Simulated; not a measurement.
# Si₂H₃F₃: inputs that go wrong

3 inputs were typed for Si₂H₃F₃. Each is run as it stands; the log then has to tell whether the result can be used.

The runs use an electronic-structure code, Gaussian basis; the settings change from run to run.

## (1) The molecule

An earlier PBE0-D4 in a triple-zeta def2 set relaxation fixed the geometry.

SMILES `F[SiH2][SiH](F)F`, 8 atoms, charge 0, spin multiplicity 1.

Atoms are counted from 1 here; the program's logs count them from 0.

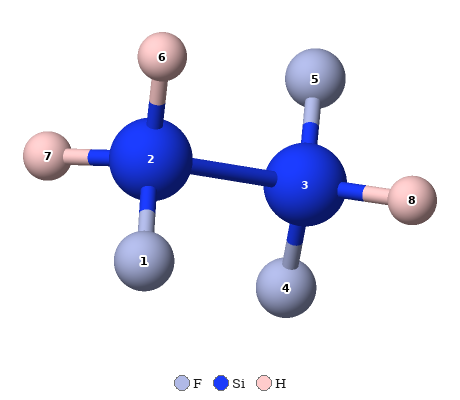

The geometry (fluorine light blue, silicon blue, hydrogen pink); atoms are numbered from 1 in the order of the file.

## (2) Attempt 1

Contents of in.yaml:

```yaml
crystal:
  periodic: [false, false, false]
  atoms:
    - {symbol: F, position_ang: [-2.147902, 0.634226, -0.074767]}
    - {symbol: Si, position_ang: [-0.637173, 1.008908, 0.120685]}
    - {symbol: Si, position_ang: [0.634172, -1.031001, -0.073666]}
    - {symbol: F, position_ang: [0.548957, -1.635389, -1.470611]}
    - {symbol: F, position_ang: [2.129141, -0.611005, 0.202980]}
    - {symbol: H, position_ang: [-0.381187, 1.699407, 1.366593]}
    - {symbol: H, position_ang: [-0.204772, 1.929555, -1.064290]}
    - {symbol: H, position_ang: [0.250920, -2.069728, 0.944897]}
basis:
  gaussian: {orbitals: def2-TZVPP, final_grid: {core_spheres: 1, valence_spheres: 1, degree: 1}}
hamiltonian: {xc: {name: r2SCAN}}
```

Started as:

```bash
$ dft run in.yaml --threads 4 --pin off --events-out ev --progress --plain --max-ram 10444MiB
```

The log of the run:

```text
Functional definition: r2SCAN
  name "r2SCAN"
  cite "Furness, Kaplan, Ning, Perdew & Sun, J. Phys. Chem. Lett. 11, 8208 (2020) doi:10.1021/acs.jpclett.0c02405"
  cite "Furness, Kaplan, Ning, Perdew & Sun, J. Phys. Chem. Lett. 11, 9248 (2020) doi:10.1021/acs.jpclett.0c03077"
  parent r2scan
  parameter k0 = 0.174
  parameter k1 = 0.065
  parameter a1 = 4.9479
  exchange = r2scan_x(k0 = k0, k1 = k1, a1 = a1)
  correlation = r2scan_c
1221 factors; their error is unknown
mean field evaluation 1: about -23955.1459 eV, gradient 5.5e1 eV
mean field evaluation 2: about -23946.9328 eV, gradient 9.5e1 eV
mean field evaluation 4: about -23959.0385 eV, gradient 1.7e0 eV
mean field evaluation 8: about -24130.3774 eV, gradient 1.7e2 eV
mean field evaluation 16: about -24275.2809 eV, gradient 3.9e1 eV
a density is far from that of the atoms, so the factors are made again for it
1937 factors; integrals over basis functions are off by at most 1.4e-4 eV
mean field evaluation 32: about -23747.3949 eV, gradient 2.6e2 eV
mean field -24348.28062426 eV, -894.7828090842 hartree, gradient 2.7e-5 eV, S^2 0.000000; 0 other end points of the search recorded, 0 dependent functions left out
reference -24348.28066984 eV, -894.7828107594 hartree; 29, 29 occupied and 190, 190 virtual orbitals, 1937 factors
Total energy: -24348.28066984 eV, -894.7828107594 hartree
```

It took 7.5 s on 4 threads of AMD EPYC 7B13, shared host; peak memory 0.51 GiB.

**Diagnosis.** It ended without an error, which proves nothing about the input. The integration grid is far too coarse. Its coordinates are also moved off the relaxed structure. Its energy carries the error of the grid. Cure: drop final_grid and take the default grid.

## (3) Attempt 2

Contents of in.yaml:

```yaml
crystal:
  periodic: [false, false, false]
  atoms:
    - {symbol: F, position_ang: [-2.172565, 0.648803, -0.087723]}
    - {symbol: Si, position_ang: [-0.614950, 1.005687, 0.054083]}
    - {symbol: Si, position_ang: [0.619279, -0.998510, -0.024056]}
    - {symbol: F, position_ang: [0.517362, -1.637983, -1.477730]}
    - {symbol: F, position_ang: [2.149198, -0.630389, 0.227285]}
    - {symbol: H, position_ang: [0.066574, 2.213149, -0.756302]}
    - {symbol: H, position_ang: [-0.233426, 1.913149, -1.056302]}
    - {symbol: H, position_ang: [0.239203, -2.045861, 0.951339]}
basis:
  gaussian: {orbitals: def2-SVPD}
magnetization: {spin_polarized: true, initial_magnetization: 0}
hamiltonian: {xc: {name: HF}}
output: {forces: true}
```

The command is unchanged.

The log of the run:

```text
Functional definition: HF
  name "HF"
  cite "Fock, Z. Phys. 61, 126 (1930) doi:10.1007/BF01340294"
  parent pbe
  exchange = exact_x
  correlation = 0
1360 factors; integrals over basis functions are off by at most 7.7e-4 eV
mean field evaluation 1: about -23872.2941 eV, gradient 3.1e1 eV
mean field evaluation 2: about -23872.2963 eV, gradient 3.1e1 eV
mean field evaluation 4: about -23876.3917 eV, gradient 2.2e0 eV
mean field evaluation 8: about -23876.4487 eV, gradient 4.9e-3 eV
mean field evaluation 16: about -23876.2743 eV, gradient 1.1e0 eV
mean field evaluation 32: about -23875.6345 eV, gradient 4.2e0 eV
mean field -23876.44870472 eV, -877.4433058601 hartree, gradient 1.3e-5 eV, S^2 0.000000; 0 other end points of the search recorded, 0 dependent functions left out
the calculation of the forces begins
reference -23876.44870472 eV, -877.4433058601 hartree; 29, 29 occupied and 112, 112 virtual orbitals, 1360 factors
Total energy: -23876.44870472 eV, -877.4433058601 hartree
Atom 0 at    -2.172565     0.648803    -0.087723 Å, force    -1.055155    -0.013100    -1.435979 eV/Å
Atom 1 at    -0.614950     1.005687     0.054083 Å, force     0.475767    -1.655091     7.029766 eV/Å
Atom 2 at     0.619279    -0.998510    -0.024056 Å, force    -0.727744     0.428575    -0.709522 eV/Å
Atom 3 at     0.517362    -1.637983    -1.477730 Å, force     0.278603    -0.858153    -0.797136 eV/Å
Atom 4 at     2.149198    -0.630389     0.227285 Å, force     0.508433     0.138991     0.097288 eV/Å
Atom 5 at     0.066574     2.213149    -0.756302 Å, force    11.509298    12.219327    11.443744 eV/Å
Atom 6 at    -0.233426     1.913149    -1.056302 Å, force   -10.891645   -10.689528   -15.592699 eV/Å
Atom 7 at     0.239203    -2.045861     0.951339 Å, force    -0.097556     0.428979    -0.035462 eV/Å
Dipole moment:     0.022066     0.279406    -0.299813 e Å
```

Run time: 3.7 s. Hardware: 4 threads of AMD EPYC 7B13, shared host; peak memory 0.43 GiB.

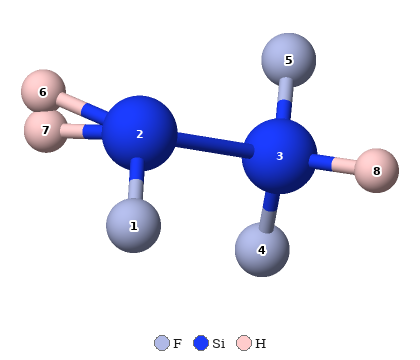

The geometry of this input.

What is wrong: The run converged, but a converged run isn't a right one. One atom was put on top of another. The shortest distance is 0.52 Å (H6–H7), against 1.48 Å in the relaxed molecule. Its energy is no property of the relaxed molecule. To mend it, restore the atom's position.

## (4) Attempt 3

Contents of in.yaml:

```yaml
crystal:
  periodic: [false, false, false]
  atoms:
    - {symbol: F, position_ang: [-1.303539, 0.389282, -0.061406]}
    - {symbol: Si, position_ang: [-0.368970, 0.603412, 0.037858]}
    - {symbol: Si, position_ang: [0.433495, -0.698957, -0.016839]}
    - {symbol: F, position_ang: [0.362153, -0.982790, -1.034411]}
    - {symbol: F, position_ang: [1.289519, -0.441272, 0.159100]}
    - {symbol: H, position_ang: [-0.288401, 1.181603, 0.950043]}
    - {symbol: H, position_ang: [-0.140056, 1.339204, -0.739412]}
    - {symbol: H, position_ang: [0.143522, -1.227516, 0.665937]}
basis:
  gaussian: {orbitals: aug-cc-pVDZ, final_grid: {core_spheres: 20, valence_spheres: 16, degree: 47}}
total_charge: -1
magnetization: {spin_polarized: true, initial_magnetization: 1}
hamiltonian: {xc: {name: r2SCAN50}, dispersion: d3bj}
output: {forces: true}
```

The command is unchanged.

The log of the run:

```text
Warning: the engine holds no damping parameters fitted to this dispersion correction and functional, so the run takes those fitted to r2scan50 beside the three-body term, which d3bj leaves out (hamiltonian.dispersion, under Limitations)
Functional definition: r2SCAN50
  name "r2SCAN50"
  cite "Bursch, Neugebauer, Ehlert & Grimme, J. Chem. Phys. 156, 134105 (2022) doi:10.1063/5.0086040"
  cite "Furness, Kaplan, Ning, Perdew & Sun, J. Phys. Chem. Lett. 11, 8208 (2020) doi:10.1021/acs.jpclett.0c02405"
  cite "Furness, Kaplan, Ning, Perdew & Sun, J. Phys. Chem. Lett. 11, 9248 (2020) doi:10.1021/acs.jpclett.0c03077"
  parent r2scan
  parameter a = 0.5
  parameter k0 = 0.174
  parameter k1 = 0.065
  parameter a1 = 4.9479
  exchange = (1 - a)*r2scan_x(k0 = k0, k1 = k1, a1 = a1) + a*exact_x
  correlation = r2scan_c
1440 factors; integrals over basis functions are off by at most 1.8e-4 eV
mean field evaluation 1: about -23817.1621 eV, gradient 4.7e1 eV
mean field evaluation 2: about -23795.0381 eV, gradient 6.7e1 eV
mean field evaluation 4: about -23824.7329 eV, gradient 6.3e0 eV
mean field evaluation 8: about -23825.9354 eV, gradient 8.3e-1 eV
mean field evaluation 16: about -23826.0240 eV, gradient 2.3e-1 eV
mean field evaluation 32: about -23826.0841 eV, gradient 2.2e-3 eV
mean field evaluation 64: about -23826.0394 eV, gradient 8.7e-1 eV
a density is far from that of the atoms, so the factors are made again for it
1496 factors; integrals over basis functions are off by at most 1.8e-4 eV
mean field evaluation 96: about -23826.0837 eV, gradient 2.1e-2 eV
mean field -23826.08413277 eV, -875.5924419793 hartree, gradient 1.4e-6 eV, S^2 0.750132; 0 other end points of the search recorded, 0 dependent functions left out
the calculation of the forces begins
reference -23826.08416054 eV, -875.5924430001 hartree; 30, 29 occupied and 120, 121 virtual orbitals, 1496 factors
Total energy: -23826.14490839 eV, -875.5946754422 hartree
Atom 0 at    -1.303539     0.389282    -0.061406 Å, force  -191.758079   -42.636577   -20.898067 eV/Å
Atom 1 at    -0.368970     0.603412     0.037858 Å, force   149.415839    63.649066    20.083589 eV/Å
Atom 2 at     0.433495    -0.698957    -0.016839 Å, force  -186.248906   -52.824687    22.269062 eV/Å
Atom 3 at     0.362153    -0.982790    -1.034411 Å, force   -11.430685   -35.189391  -110.602438 eV/Å
Atom 4 at     1.289519    -0.441272     0.159100 Å, force   247.008733    70.516722    53.320124 eV/Å
Atom 5 at    -0.288401     1.181603     0.950043 Å, force     2.927161    11.361652    16.897464 eV/Å
Atom 6 at    -0.140056     1.339204    -0.739412 Å, force     5.766422    12.747862   -13.172007 eV/Å
Atom 7 at     0.143522    -1.227516     0.665937 Å, force   -15.680484   -27.624648    32.102273 eV/Å
Dipole moment:    -1.279790     1.699459     0.481857 e Å
```

It took 87 s on 4 threads of AMD EPYC 7B13, shared host; peak memory 0.81 GiB.

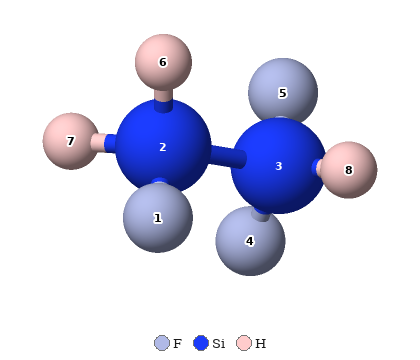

The geometry of this input.

**Diagnosis.** It ended without an error, which proves nothing about the input. The geometry is squeezed well below its size. The shortest distance is 0.91 Å (Si3–H8), against 1.48 Å in the relaxed molecule. It also asks for charge -1 and multiplicity 2, another species or state than the molecule above. Its energy is no property of the relaxed molecule. Fix: use the relaxed coordinates, and set charge and spin to those of the species named.

## (5) How the tries ended

| attempt | level | ended | cause | time |
| --- | --- | --- | --- | --- |
| 1 | r2SCAN/def2-TZVPP | converged | the integration grid is far too coarse | 7.5 s |
| 2 | HF/def2-SVPD | converged | one atom was put on top of another | 3.7 s |
| 3 | r2SCAN50/aug-cc-pVDZ | converged | the geometry is squeezed well below its size | 87 s |

3 converged. The dangerous case is the input that converges on a wrong geometry, charge, spin, basis or grid: often only a look at the input shows it.
